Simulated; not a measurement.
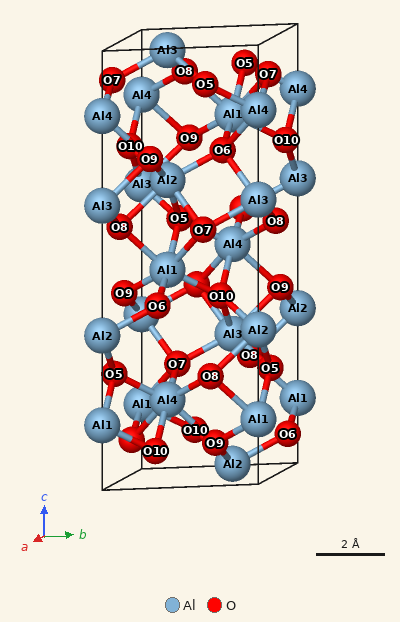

The input geometry (ball-and-stick view of the cell 3 times as large as that of the calculation, set on its symmetry axes, seen slightly off an axis; atoms are numbered from 1 in the order of the input). An atom can appear more than once, as a periodic image.

## Run report: Al2O3, single-point calculation

System: Al2O3 (R-3c, 10 atoms in the cell).
Method: DFT PBEsol, scalar-relativistic, plane waves, PAW, no spin polarisation.

The structure derives from a Materials Project entry. Figures and captions count atoms from 1; the log counts them from 0 in places.

Input:
```yaml
crystal:
  lattice:
    - [2.4025136104, 1.3870918797, 4.3720844159]
    - [-2.4025136104, 1.3870918797, 4.3720844159]
    - [0.0, -2.7741837594, 4.3720844159]
  atoms:
    - { symbol: Al, position: [0.147904, 0.147904, 0.147904] }
    - { symbol: Al, position: [0.352096, 0.352096, 0.352096] }
    - { symbol: Al, position: [0.647904, 0.647904, 0.647904] }
    - { symbol: Al, position: [0.852096, 0.852096, 0.852096] }
    - { symbol: O, position: [0.9438545, 0.5561455, 0.25] }
    - { symbol: O, position: [0.4438545, 0.75, 0.0561455] }
    - { symbol: O, position: [0.5561455, 0.25, 0.9438545] }
    - { symbol: O, position: [0.25, 0.9438545, 0.5561455] }
    - { symbol: O, position: [0.75, 0.0561455, 0.4438545] }
    - { symbol: O, position: [0.0561455, 0.4438545, 0.75] }
basis:
  ecutwfc: 420
kpoints:
  mp_grid: { grid: [6, 6, 6] }
hamiltonian:
  xc: pbesol
scf:
  occupations: { method: gaussian, width: 0.1 }
output:
  forces: true
  stress: true
  eigenvalues: true
```

Run as:
```bash
dft run input.yaml --threads 8 --pin off --max-ram 16384MiB --backend cpu --events-out ev --progress --plain --runs-dir out
```

Log:
```
Engine: dft, x86_64-unknown-linux-gnu
Pseudopotentials: kind: paw
Pseudopotential: Al, paw, valence charge 3, recommended cutoff 420 eV (normal), Al.paw
Pseudopotential: O, paw, valence charge 6, recommended cutoff 420 eV (normal), O.paw
Functional definition: PBEsol
  exchange = pbesol_x
  correlation = pbesol_c
Crystal: 10 atoms, lattice volume = 87.420 Å³
Basis set: ecut = 420 eV, 1707 PW (Γ), exchange–correlation on 72×72×72 points (8 copies of the dense FFT grid, shifted against one another)
Bands: 34, of which v1, the nominal top of the filled ones, is band 24 counted from 1 (23 counted from 0)
Symmetry: 12 space group operations
Space group: R-3c (ITA 167), of the structure as read, at distance tolerance 4.4e-5 Å
k-points: 32 of 216
Non-local potential: Al, projectors of the file, l = 0: 2, l = 1: 2, l = 2: 1
Non-local potential: O, projectors of the file, l = 0: 2, l = 1: 2, l = 2: 1
PAW form: soft (Blöchl's): semilocal exchange-correlation on the pseudo side does not see the compensation charge
PAW frozen core: Al, regenerated for the run's functional, and the local potential with it (the file was generated under x = pbe(κ = 0.804, μ = 0.2195149727645171), c = pbe(β = 0.06672455060314922))
PAW frozen core: O, regenerated for the run's functional, and the local potential with it (the file was generated under x = pbe(κ = 0.804, μ = 0.2195149727645171), c = pbe(β = 0.06672455060314922))
PAW one-centre angular grid: Al, 110 points (default); XC on 64 Gauss nodes
PAW one-centre angular grid: O, 110 points (default); XC on 64 Gauss nodes
Initial density: superposition of atomic densities (neutral atoms: chi_scale 0, normalization atom), corrected by the library's trained network
Initial wavefunctions: pseudopotential atomic-orbital guess
Functional: x = pbesol(κ = 0.804, μ = 0.12345679012345678), c = pbesol(β = 0.046)
SCF iter   1: F=—  HF=-5478.871413 eV  |F-HF|=—  |Δ(HF+E_count)|=         —  Δρ=1.60e-2  dr2=1.71e-1  ethr=1.77e-3  ⟨swp⟩=7.8  Hψ=5784  notcnv=0  defer=10
preconditioner: auto → Resta (q_TF=auto, 2.469 Å⁻¹)  ε∞=3.6  [insulator: Δε(μ)=5.664 eV  Ē_g=17.017 eV  σ=0.100 eV  W_gap=1.00  n_scr=20 (ndim 8)  ℏωp=27.5 eV  f_vac=0.000  D(μ)=0.00/eV (n_scr^D=0)  ε∞_Penn≈3.6]
SCF iter   2: F=—  HF=-5478.820009 eV  |F-HF|=—  |Δ(HF+E_count)|=   5.14e-2  Δρ=2.07e-3  dr2=1.56e-3  ethr=3.57e-4  ⟨swp⟩=2.6  Hψ=2170  notcnv=0  defer=129
SCF iter   3: F=—  HF=-5478.820163 eV  |F-HF|=—  |Δ(HF+E_count)|=   1.54e-4  Δρ=1.10e-3  dr2=5.55e-4  ethr=3.26e-6  ⟨swp⟩=1.6  Hψ=1128  notcnv=0  defer=97
automatic band count: iteration 3 solves 33 bands in place of 34: the levels show a gap, and the empty bands left out lie too high to hold charge; the band table lists the bands solved (type scf.n_extra_bands for more)
SCF iter   4: F=—  HF=-5478.820232 eV  |F-HF|=—  |Δ(HF+E_count)|=   6.96e-5  Δρ=8.43e-5  dr2=5.60e-6  ethr=1.16e-6  ⟨swp⟩=2.0  Hψ=1544  notcnv=0  defer=97
SCF iter   5: F=—  HF=-5478.820243 eV  |F-HF|=—  |Δ(HF+E_count)|=   1.05e-5  Δρ=2.07e-5  dr2=2.64e-7  ethr=1.17e-8  ⟨swp⟩=2.6  Hψ=1791  notcnv=0  defer=97
SCF iter   6: F=-5478.820243 eV  HF=-5478.820243 eV  |F-HF|=5.96e-9  |Δ(HF+E_count)|=   5.23e-8  Δρ=3.22e-6  dr2=1.18e-8  ethr=2.08e-10  ⟨swp⟩=10.5  Hψ=4776  notcnv=0
SCF 1 converged in 6 iterations: F = -5478.820243 eV  dr2 = 1.18e-8
  greatest PAW one-centre occupation: 0.857 electrons in one spin orbital (limit 2), on the O atom at site 9 (counted from 0), in its partial waves of l = 0
```

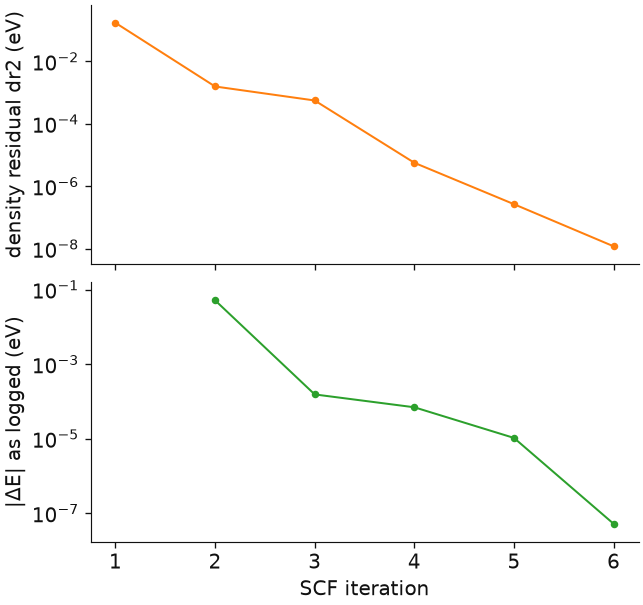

Convergence of the self-consistent field: density residual dr2 and size of the energy change against the SCF iteration. The residual falls at every step.

```
SCF converged after 6 iterations
Free energy (F): -5478.820243 eV
Harris-Foulkes:  -5478.820243 eV  (|F-HF|=5.96e-9)
Internal energy: -5478.820243 eV  (E = F + TS)
E sigma→0 (E₀):  -5478.820243 eV
Fermi energy:    10.161701 eV
--- Per-component energies (eV) ---
  E_band       = 48.290768
  E_kinetic    = 1173.659801
  E_local      = -1997.852621  (includes V_loc(G=0)·N_el)
  E_nonlocal   = 325.675947
  E_hartree    = 735.006673
  E_xc         = -604.596870
  E_vxc        = -691.028104  (∫ρ·V_xc dr)
  E_paw        = -2735.983321  (= ΣΔE_a)
  E_vpaw       = -232.191903  (= ΣTr[D̂ρ^β])
  E_aug_tail   = 0.015126  (compensation charges beyond the density's cutoff)
  E_ewald      = -2375.033261
  E_core_change = 0.288284  (= ΣΔE_core)
  E_smearing   = -0.000000  (= −TS)
  E_closure    = 0.000000  (closes the sum)
  Σ components = -5478.820243   (vs F -5478.820243, Δ=0.00e0)
--- Forces (eV/Å), atoms counted from 1 ---
  atom   1  Al    -0.00000000     0.00000000     0.00838778
  atom   2  Al    -0.00000000     0.00000000    -0.00838778
  atom   3  Al     0.00000000    -0.00000000     0.00838778
  atom   4  Al     0.00000000    -0.00000000    -0.00838778
  atom   5  O      0.04971194    -0.00000000    -0.00000000
  atom   6  O      0.02485597     0.04305181     0.00000000
  atom   7  O     -0.02485597    -0.04305181    -0.00000000
  atom   8  O     -0.02485597     0.04305181     0.00000000
  atom   9  O      0.02485597    -0.04305181    -0.00000000
  atom  10  O     -0.04971194     0.00000000     0.00000000
  max |Σ_I F_I| component: 2.31e-18 eV/Å
--- Stress (GPa, compression-positive) ---
       -4.815708      -0.000000      -0.000000
       -0.000000      -4.815708       0.000000
       -0.000000       0.000000      -4.920959
  P = ⅓ Tr σ = -4.8508 GPa (-48.508 kbar)
--- Band table (eV; the first three rows and the last of 32) ---
  k-point 0: bands = ["-11.6969", "-9.4336", "-9.1621", "-9.1621", "-8.8538", "-8.8538", "0.4634", "1.4393", "1.8241", "1.8241", "2.9258", "3.0364", "3.0364", "4.0343", "4.3606", "5.8884", "5.8884", "6.0242", "6.0242", "6.8048", "6.8048", "7.2443", "7.2443", "7.2719", "13.0515", "16.0496", "17.6068", "18.4230", "18.4230", "18.5788", "19.2772", "19.2772", "19.3545"]
  k-point 1: bands = ["-11.5573", "-9.5045", "-9.2411", "-9.1888", "-8.9199", "-8.8639", "0.6133", "1.2059", "1.6418", "2.3877", "2.4275", "2.9763", "3.8946", "4.5727", "4.6419", "5.4087", "5.7796", "5.9221", "6.0903", "6.4218", "6.6157", "6.9416", "7.2069", "7.2291", "13.6911", "16.5511", "17.1902", "18.0996", "18.1320", "18.4087", "19.4168", "19.5187", "19.8163"]
  k-point 2: bands = ["-11.1605", "-9.9493", "-9.2155", "-9.1893", "-9.0594", "-8.9268", "0.7992", "1.2462", "1.4819", "2.2862", "3.0458", "3.5165", "4.2860", "4.9118", "5.0274", "5.1380", "5.4651", "5.5868", "5.8627", "5.9436", "6.4575", "6.7485", "7.0636", "7.1017", "15.0074", "16.6951", "17.0503", "17.3754", "17.8246", "18.3796", "19.2092", "19.3284", "19.7983"]
  k-point 31: bands = ["-10.7268", "-10.7268", "-9.0266", "-9.0266", "-9.0266", "-9.0266", "1.7532", "1.7532", "2.9134", "2.9134", "2.9134", "2.9134", "3.2364", "3.2364", "5.0636", "5.0636", "5.3226", "5.3226", "5.3226", "5.3226", "6.9190", "6.9190", "6.9190", "6.9190", "15.5380", "15.5380", "18.0077", "18.0077", "19.3076", "19.3076", "19.6099", "19.6099", "19.6099"]
```

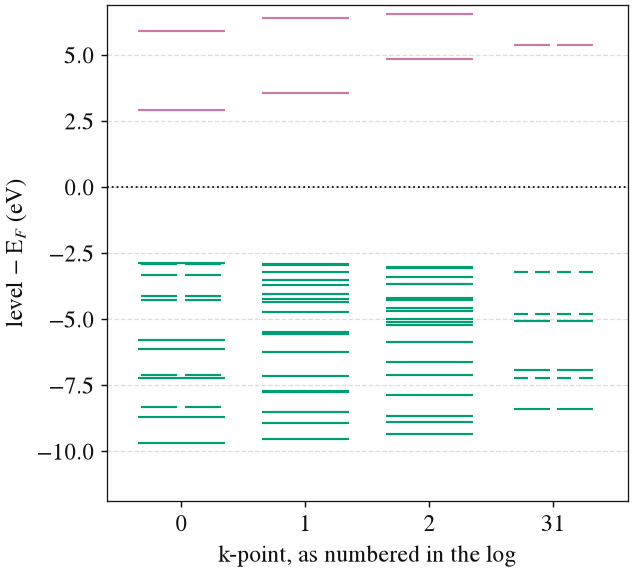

Kohn–Sham levels near the Fermi level (dotted) at the few k-points that the log prints; levels within 0.02 eV of each other stand side by side. Among these points the highest filled and lowest empty levels are 5.78 eV apart, which is the gap on the mesh.

Key numbers:

- outcome: converged
- space group (tolerance 0.01 Å): R-3c (167)
- electrons treated: 48
- free energy: −5478.8202 eV
- Fermi energy: 10.162 eV
- gap on the k-point mesh: 5.78 eV
- pressure: −4.85 GPa
- largest force (length of the vector): 0.050 eV/Å
- hardware: 8 threads of INTEL XEON PLATINUM @ 2.30GHz (Emerald Rapids), 24 GiB of memory available, shared host
- peak memory: 0.54 GiB

Timing: the PBEsol single point behind this (10 atoms in its input) needed 0.5 s on 8 threads of Intel Xeon Platinum 8581C (Emerald Rapids). The machine was shared with other jobs. The program was a development build.
